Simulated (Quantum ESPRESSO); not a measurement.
# Easy axis of NaTiO2 with Quantum ESPRESSO, part 2 of 2

Aim: the energy of NaTiO2 with its moments along several crystal axes.

Quantum ESPRESSO 7.5; PBE; plane waves with PseudoDojo 0.4.1 SR PBE standard potentials, then spin–orbit coupling on the fully relativistic files of the same set.

So far: The starting structure; Collinear run on scalar-relativistic files; One pass along [001] on 10×10×10; One pass along [100] on 10×10×10; One pass along (0.87 0.50 0.00) on 10×10×10; The smearing term.

**7. Spin–orbit coupling, moments along [001]**

Level of this step: PBE; plane waves with PseudoDojo 0.4 FR PBE standard potentials, spin-orbit coupling (Quantum ESPRESSO).

Fully relativistic PseudoDojo files and two-component spinors; the moments start along the axis and are free to turn.

pw.in reads:

```
&CONTROL
  calculation = 'scf'
  prefix = 'pwscf'
  outdir = './tmp'
  pseudo_dir = './pseudo_fr'
  disk_io = 'nowf'
/
&SYSTEM
  ibrav = 0
  nat = 4
  ntyp = 3
  ecutwfc = 66
  nbnd = 50
  occupations = 'smearing'
  smearing = 'fd'
  degauss = 0.00734986
  noncolin = .true.
  lspinorb = .true.
  starting_magnetization(1) = 0
  starting_magnetization(2) = 0.0833
  angle1(2) = 0
  angle2(2) = -0
  starting_magnetization(3) = 0
/
&ELECTRONS
  conv_thr = 8d-11
  electron_maxstep = 150
  mixing_beta = 0.3
/
ATOMIC_SPECIES
Na     22.9898 Na.upf
Ti     47.8670 Ti.upf
O      15.9990 O.upf
CELL_PARAMETERS bohr
   2.8470452222    1.6437423254   10.2027173101
  -2.8470452222    1.6437423254   10.2027173101
   0.0000000000   -3.2874846510   10.2027173101
ATOMIC_POSITIONS crystal
Na      0.0000000000    0.0000000000    0.0000000000
Ti      0.5000000000    0.5000000000    0.5000000000
O       0.7638036100    0.7638036100    0.7638036100
O       0.2361963900    0.2361963900    0.2361963900
K_POINTS automatic
8 8 8 0 0 0
HUBBARD {ortho-atomic}
U Ti-3d 0.0001
```

Started as:

```
OMP_NUM_THREADS=1 mpirun -n 4 pw.x -nk 4 -in pw.in > pw.out
```

Log:

```text
[banner, memory and clock lines left out]
Program PWSCF v.7.5 starts

     Fixed quantization axis for GGA:     0.000000   -0.000000    1.000000
     Message from routine setup:
     using ibrav=0 with symmetry is DISCOURAGED, use correct ibrav instead

     bravais-lattice index     =            0
     lattice parameter (alat)  =      10.7193  a.u.
     unit-cell volume          =     286.4806 (a.u.)^3
     number of atoms/cell      =            4
     number of atomic types    =            3
     number of electrons       =        33.00
     number of Kohn-Sham states=           50
     kinetic-energy cutoff     =      66.0000  Ry
     charge density cutoff     =     264.0000  Ry
     scf convergence threshold =      8.0E-11
     mixing beta               =       0.3000
     number of iterations used =            8  plain     mixing
     Exchange-correlation= PBE
                           (   1   4   3   4   0   0   0)
     Noncollinear calculation with spin-orbit

     Hubbard projectors: ortho-atomic
     Hubbard parameters of DFT+U (Dudarev formulation) in eV:
     U(Ti-3d) =  0.0001

     Internal variables: lda_plus_u =T, lda_plus_u_kind = 0

     Internal variables: orbital_resolved =F, hub_pot_fix =F, apply_U = F

     [... lines left out ...]
     PseudoPot. # 1 for Na read from file:
     Na.upf
     Pseudo is Norm-conserving, Zval =  9.0

     PseudoPot. # 2 for Ti read from file:
     Ti.upf
     Pseudo is Norm-conserving + core correction, Zval = 12.0

     PseudoPot. # 3 for O  read from file:
     O.upf
     Pseudo is Norm-conserving + core correction, Zval =  6.0

     atomic species   valence    mass     pseudopotential
     Na                9.00    22.98980     Na( 1.00)
     Ti               12.00    47.86700     Ti( 1.00)
     O                 6.00    15.99900     O ( 1.00)

     12 Sym. Ops., with inversion, found

   Cartesian axes

     site n.     atom                  positions (alat units)
         1        Na     tau(   1) = (   0.0000000   0.0000000   0.0000000  )
         2        Ti     tau(   2) = (   0.0000000  -0.0000000   1.4277147  )
         3        O      tau(   3) = (   0.0000000  -0.0000000   2.1809873  )
         4        O      tau(   4) = (  -0.0000000  -0.0000000   0.6744421  )

     number of k points=    65  Fermi-Dirac smearing, width (Ry)=  0.0073

     Dense  grid:    20765 G-vectors     FFT dimensions: (  60,  60,  60)

     Check: negative core charge=   -0.000014
     Generating pointlists ...
     new r_m :   0.1706 (alat units)  1.8284 (a.u.) for type    1
     new r_m :   0.1507 (alat units)  1.6154 (a.u.) for type    2
     new r_m :   0.1507 (alat units)  1.6154 (a.u.) for type    3

     Initial potential from superposition of free atoms

     starting charge      32.9921, renormalised to      33.0000

     STARTING HUBBARD OCCUPATIONS:

     ================= HUBBARD OCCUPATIONS ================
     ------------------------ ATOM    2 ------------------------
     Tr[ns(  2)] (up, down, total) =   2.00000  0.00000  2.00000
     [... lines left out ...]
     Atomic magnetic moment mx, my, mz =     0.000000    0.000000    2.000000

     Number of occupied Hubbard levels =    2.0000

     atom number    1 relative position :    0.0000   0.0000   0.0000
     charge :     8.144294  (integrated on a sphere of radius 0.171)
     magnetization :          0.000000    0.000000    0.006163
     magnetization/charge:    0.000000    0.000000    0.000757
     polar coord.: r, theta, phi [deg] :     0.006163    0.000000  360.000000

     atom number    2 relative position :    0.0000  -0.0000   1.4277
     charge :     9.118048  (integrated on a sphere of radius 0.151)
     magnetization :          0.000000    0.000000    0.747613
     magnetization/charge:    0.000000    0.000000    0.081993
     polar coord.: r, theta, phi [deg] :     0.747613    0.000000  360.000000

     atom number    3 relative position :    0.0000  -0.0000   2.1810
     charge :     5.321703  (integrated on a sphere of radius 0.151)
     magnetization :          0.000000    0.000000    0.022247
     magnetization/charge:    0.000000    0.000000    0.004180
     polar coord.: r, theta, phi [deg] :     0.022247    0.000000  360.000000

     atom number    4 relative position :   -0.0000  -0.0000   0.6744
     charge :     5.321703  (integrated on a sphere of radius 0.151)
     magnetization :          0.000000    0.000000    0.022247
     magnetization/charge:    0.000000    0.000000    0.004180
     polar coord.: r, theta, phi [deg] :     0.022247    0.000000  360.000000

     Atomic wfc used for Hubbard projectors are orthogonalized

     Starting wfcs are   46 randomized atomic wfcs +    4 random wfcs

     Self-consistent Calculation

     iteration #  1     ecut=    66.00 Ry     beta= 0.30
     Davidson diagonalization with overlap
     ethr =  1.00E-02,  avg # of iterations =  5.0

     ================= HUBBARD OCCUPATIONS ================
     ------------------------ ATOM    2 ------------------------
     Tr[ns(  2)] (up, down, total) =   1.20706  0.69233  1.89939
     [... lines left out ...]
     Atomic magnetic moment mx, my, mz =     0.000000   -0.000000    0.514733

     Number of occupied Hubbard levels =    1.8994

     total energy              =    -276.46793459 Ry
     estimated scf accuracy    <       1.03535243 Ry

     total magnetization       =    -0.00    -0.00     0.53 Bohr mag/cell
     absolute magnetization    =     0.54 Bohr mag/cell

     [... further iterations left out ...]

     iteration # 18     ecut=    66.00 Ry     beta= 0.30
     Davidson diagonalization with overlap
     ethr =  4.38E-13,  avg # of iterations =  3.0

     atom number    1 relative position :    0.0000   0.0000   0.0000
     charge :     8.001578  (integrated on a sphere of radius 0.171)
     magnetization :          0.000000   -0.000000    0.000835
     magnetization/charge:    0.000000   -0.000000    0.000104
     polar coord.: r, theta, phi [deg] :     0.000835    0.000000  360.000000

     atom number    2 relative position :    0.0000  -0.0000   1.4277
     charge :     8.922241  (integrated on a sphere of radius 0.151)
     magnetization :          0.000000   -0.000000    0.462296
     magnetization/charge:    0.000000   -0.000000    0.051814
     polar coord.: r, theta, phi [deg] :     0.462296    0.000000  360.000000

     atom number    3 relative position :    0.0000  -0.0000   2.1810
     charge :     5.701340  (integrated on a sphere of radius 0.151)
     magnetization :          0.000000   -0.000000    0.009792
     magnetization/charge:    0.000000   -0.000000    0.001717
     polar coord.: r, theta, phi [deg] :     0.009792    0.000000  360.000000

     atom number    4 relative position :   -0.0000  -0.0000   0.6744
     charge :     5.701340  (integrated on a sphere of radius 0.151)
     magnetization :          0.000000   -0.000000    0.009792
     magnetization/charge:    0.000000   -0.000000    0.001717
     polar coord.: r, theta, phi [deg] :     0.009792    0.000000  360.000000

     End of self-consistent calculation

     ================= HUBBARD OCCUPATIONS ================
     ------------------------ ATOM    2 ------------------------
     Tr[ns(  2)] (up, down, total) =   1.59925  0.93449  2.53374
     [... lines left out ...]
     Atomic magnetic moment mx, my, mz =     0.000000   -0.000000    0.664761

     Number of occupied Hubbard levels =    2.5337
     [... lines left out ...]
     the Fermi energy is    11.7920 ev

!    total energy              =    -276.65648638 Ry
     estimated scf accuracy    <          5.9E-11 Ry
     smearing contrib. (-TS)   =      -0.00454032 Ry
     internal energy E=F+TS    =    -276.65194606 Ry

     The total energy is F=E-TS. E is the sum of the following terms:
     one-electron contribution =    -107.10028926 Ry
     hartree contribution      =      69.44583288 Ry
     xc contribution           =     -48.19421207 Ry
     ewald contribution        =    -190.80328429 Ry
     Hubbard energy            =       0.00000668 Ry

     total magnetization       =     0.00    -0.00     0.70 Bohr mag/cell
     absolute magnetization    =     0.72 Bohr mag/cell

     convergence has been achieved in  18 iterations
```

It took 5.7 min on 4 MPI ranks of Intel Xeon 6975P-C (Granite Rapids), shared host; peak memory 0.98 GiB.

Spin moment in the atom's sphere by atom:

```
atom  x (μB)  y (μB)  z (μB)   size
 Na1   0.000   0.000   0.001  0.001
 Ti2   0.000   0.000   0.462  0.462
  O3   0.000   0.000   0.010  0.010
  O4   0.000   0.000   0.010  0.010
```

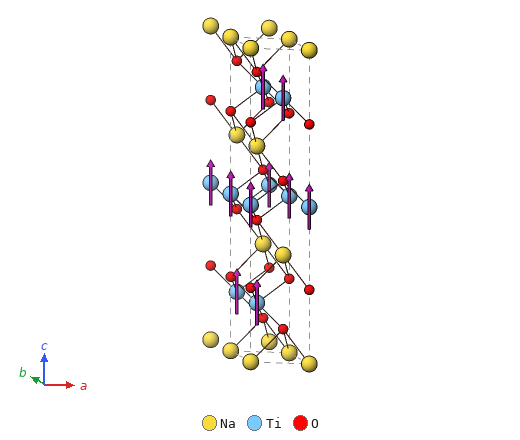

Spin moment in the atom's sphere as arrows, the longest 0.462 μB. Bonds to atoms that aren't drawn are left out. 1×2×1 conventional cells are drawn. Some periodic images of atoms are drawn too.

Numbers from this step:

* smearing term TS: 0.06177 eV
* magnetization: 0, 0, 0.7 μB
* absolute magnetization: 0.716 μB
* final state: ferromagnetic

Orbital moments, from the spinor occupation matrices of the projected shells that the run saves (a U of 0.0001 eV is typed only to have them written):

```csv
atom,"spin moment along the axis, in the sphere (μB)","orbital moment along the axis, projected shell (μB)"
Ti2,0.462,-0.009
```

**8. Spin–orbit coupling, moments along [100]**

pw.in, as its differences from that of step 7:

```diff
@@ -20,4 +20,4 @@
   starting_magnetization(2) = 0.0833
-  angle1(2) = 0
-  angle2(2) = -0
+  angle1(2) = 90
+  angle2(2) = 0
   starting_magnetization(3) = 0
```

Log:

```text
     [... lines left out ...]
Program PWSCF v.7.5 starts
     [... lines left out ...]
     number of atoms/cell      =            4
     [... lines left out ...]
     number of electrons       =        33.00
     number of Kohn-Sham states=           50
     kinetic-energy cutoff     =      66.0000  Ry
     charge density cutoff     =     264.0000  Ry
     scf convergence threshold =      8.0E-11
     [... lines left out ...]
     Noncollinear calculation with spin-orbit
     [... lines left out ...]
      4 Sym. Ops., with inversion, found
     [... lines left out ...]
     number of k points=   150  Fermi-Dirac smearing, width (Ry)=  0.0073
     [... lines left out ...]
     iteration # 18     ecut=    66.00 Ry     beta= 0.30
     [... lines left out ...]
     atom number    1 relative position :    0.0000   0.0000   0.0000
     [... lines left out ...]
     magnetization :          0.000836    0.000000   -0.000000
     [... lines left out ...]
     atom number    2 relative position :    0.0000  -0.0000   1.4277
     [... lines left out ...]
     magnetization :          0.462506   -0.000000   -0.000000
     [... lines left out ...]
     atom number    3 relative position :    0.0000  -0.0000   2.1810
     [... lines left out ...]
     magnetization :          0.009791    0.000000   -0.000000
     [... lines left out ...]
     atom number    4 relative position :   -0.0000  -0.0000   0.6744
     [... lines left out ...]
     magnetization :          0.009791   -0.000000   -0.000000
     [... lines left out ...]
     Tr[ns(  2)] (up, down, total) =   1.26687  1.26687  2.53374
     [... lines left out ...]
     the Fermi energy is    11.7920 ev
!    total energy              =    -276.65648715 Ry
     estimated scf accuracy    <          5.6E-11 Ry
     smearing contrib. (-TS)   =      -0.00453968 Ry
     [... lines left out ...]
     total magnetization       =     0.70     0.00     0.00 Bohr mag/cell
     absolute magnetization    =     0.72 Bohr mag/cell
     convergence has been achieved in  18 iterations
```

Elapsed: 13 min, on 4 MPI ranks; peak memory 1.4 GiB.

Spin moment in the atom's sphere by atom:

```
atom  x (μB)  y (μB)  z (μB)   size
 Na1   0.001   0.000   0.000  0.001
 Ti2   0.463   0.000   0.000  0.463
  O3   0.010   0.000   0.000  0.010
  O4   0.010   0.000   0.000  0.010
```

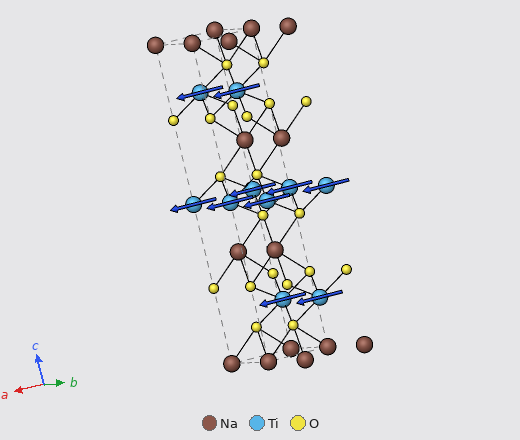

Spin moment in the atom's sphere as arrows, the longest 0.463 μB. Bonds to atoms that aren't drawn are left out. 1×2×1 conventional cells are drawn. Some periodic images of atoms are drawn too.

Read from the output:

* smearing term TS: 0.06177 eV
* magnetization: 0.701, 0, 0 μB
* absolute magnetization: 0.716 μB
* final state: ferromagnetic

Orbital moments, from the spinor occupation matrices of the projected shells that the run saves:

```csv
atom,"spin moment along the axis, in the sphere (μB)","orbital moment along the axis, projected shell (μB)"
Ti2,0.463,-0.013
```

**9. Spin–orbit coupling, moments along (0.87 0.50 0.00)**

pw.in, as its differences from that of step 8:

```diff
@@ -21,3 +21,3 @@
   angle1(2) = 90
-  angle2(2) = 0
+  angle2(2) = 30.001
   starting_magnetization(3) = 0
```

Log:

```text
     [... lines left out ...]
Program PWSCF v.7.5 starts
     [... lines left out ...]
     number of atoms/cell      =            4
     [... lines left out ...]
     number of electrons       =        33.00
     number of Kohn-Sham states=           50
     kinetic-energy cutoff     =      66.0000  Ry
     charge density cutoff     =     264.0000  Ry
     scf convergence threshold =      8.0E-11
     [... lines left out ...]
     Noncollinear calculation with spin-orbit
     [... lines left out ...]
      2 Sym. Ops., with inversion, found
     [... lines left out ...]
     number of k points=   260  Fermi-Dirac smearing, width (Ry)=  0.0073
     [... lines left out ...]
     iteration # 18     ecut=    66.00 Ry     beta= 0.30
     [... lines left out ...]
     atom number    1 relative position :    0.0000   0.0000   0.0000
     [... lines left out ...]
     magnetization :          0.000724    0.000417   -0.000000
     [... lines left out ...]
     atom number    2 relative position :    0.0000  -0.0000   1.4277
     [... lines left out ...]
     magnetization :          0.400536    0.231259    0.000001
     [... lines left out ...]
     atom number    3 relative position :    0.0000  -0.0000   2.1810
     [... lines left out ...]
     magnetization :          0.008478    0.004895    0.000001
     [... lines left out ...]
     atom number    4 relative position :   -0.0000  -0.0000   0.6744
     [... lines left out ...]
     magnetization :          0.008478    0.004895    0.000001
     [... lines left out ...]
     Tr[ns(  2)] (up, down, total) =   1.26687  1.26687  2.53374
     [... lines left out ...]
     the Fermi energy is    11.7920 ev
!    total energy              =    -276.65648715 Ry
     estimated scf accuracy    <          7.6E-11 Ry
     smearing contrib. (-TS)   =      -0.00453969 Ry
     [... lines left out ...]
     total magnetization       =     0.61     0.35     0.00 Bohr mag/cell
     absolute magnetization    =     0.72 Bohr mag/cell
     convergence has been achieved in  18 iterations
```

Run time: 23 min. Hardware: 4 MPI ranks; peak memory 2.1 GiB; 1.5 h of CPU time.

Spin moment in the atom's sphere by atom:

```
atom  x (μB)  y (μB)  z (μB)   size
 Na1   0.001   0.000   0.000  0.001
 Ti2   0.401   0.231   0.000  0.462
  O3   0.009   0.005   0.000  0.010
  O4   0.009   0.005   0.000  0.010
```

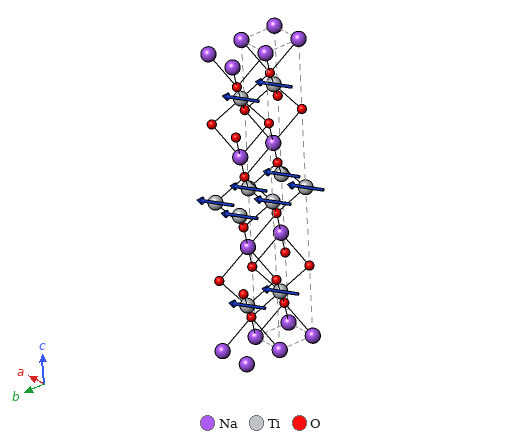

Spin moment in the atom's sphere as arrows, the longest 0.462 μB. Bonds to atoms that aren't drawn are left out. 1×2×1 conventional cells are drawn. Some periodic images of atoms are drawn too.

This step gave:

```yaml
smearing_term_ts: 0.06177 eV
magnetization: 0.607, 0.35, 0 μB
absolute_magnetization: 0.716 μB
final_state: ferromagnetic
```

Orbital moments, from the spinor occupation matrices of the projected shells that the run saves:

```csv
atom,"spin moment along the axis, in the sphere (μB)","orbital moment along the axis, projected shell (μB)"
Ti2,0.462,-0.013
```

**10. Side by side**

A pass yields neither state nor moment: for the force theorem these columns are the collinear run's. Anisotropy, by row:

```csv
way,mesh,axis,state,energy less the first axis' (meV a primitive cell),largest spin moment (μB),CPU time (s)
force theorem,10x10x10,[001],ferromagnetic,0,0.4631,912.9
force theorem,10x10x10,[100],ferromagnetic,-0.01083,0.4631,2360
force theorem,10x10x10,(0.87 0.50 0.00),ferromagnetic,-0.01083,0.4631,2343
self-consistent,8x8x8,[001],ferromagnetic,0,0.4623,1365
self-consistent,8x8x8,[100],ferromagnetic,-0.01049,0.4625,3189
self-consistent,8x8x8,(0.87 0.50 0.00),ferromagnetic,-0.01049,0.4625,5436
```

**11. Results**

```yaml
state: ferromagnetic
largest_spin_moment: 0.463 μB
easy_axis_of_those_tried_on_this_mesh: not resolved
energy_along_100_less_001_self_consistent: -0.0105 meV a primitive cell, -0.040 MJ/m³
orbital_moment_of_ti2_along_its_spin_axis_001: -0.00878 μB
```

What this shows: On 10×10×10, leaving out the smearing term would shift a difference by 0.0020 meV, against 0.011 meV for the largest. The orbital moment of the largest spin is almost quenched. Differences this small usually change with the mesh, so the easy axis is taken as not resolved. One mesh cannot show that the size is converged, and with itinerant moments even the sign can change with the mesh. Self-consistent runs on 8×8×8 give -0.010 meV in 2.8 h of CPU time; the passes of the force theorem on 10×10×10 give -0.011 meV in 1.6 h. Shape anisotropy is not included. The moments were started parallel in the primitive cell; if the crystal orders otherwise, its anisotropy is another. Energies are free energies at an electronic temperature of 1160 K, which lowers moments and differences where the moments are itinerant. No Hubbard term acts here. In such compounds local and semilocal functionals without one often delocalise the d electrons, and can shrink or lose moments and miss the size, sign and order of the couplings. The cutoff lies under the 88 Ry that these files are usually run at. The smearing term is large for its width, so states at the Fermi level are partly filled: at this level the cell is a metal or has a gap of a few widths at most.

[Logs and program files are shortened in this print: banners, set-up blocks, solver, clock and traceback lines can be left out without a mark of their own.]

[Logs are printed without paths, hosts, clocks, repeated set-up lines and the standing remarks that a program may print on its own settings, such as how far it seeks lower states.]

[Hosts, paths, dates, database ids (printed as entryN), source tags and the programs' standing remarks are cut or masked in the printed files.]

[Where a cell is said to come from a database of computed structures, the database is the Materials Project.]
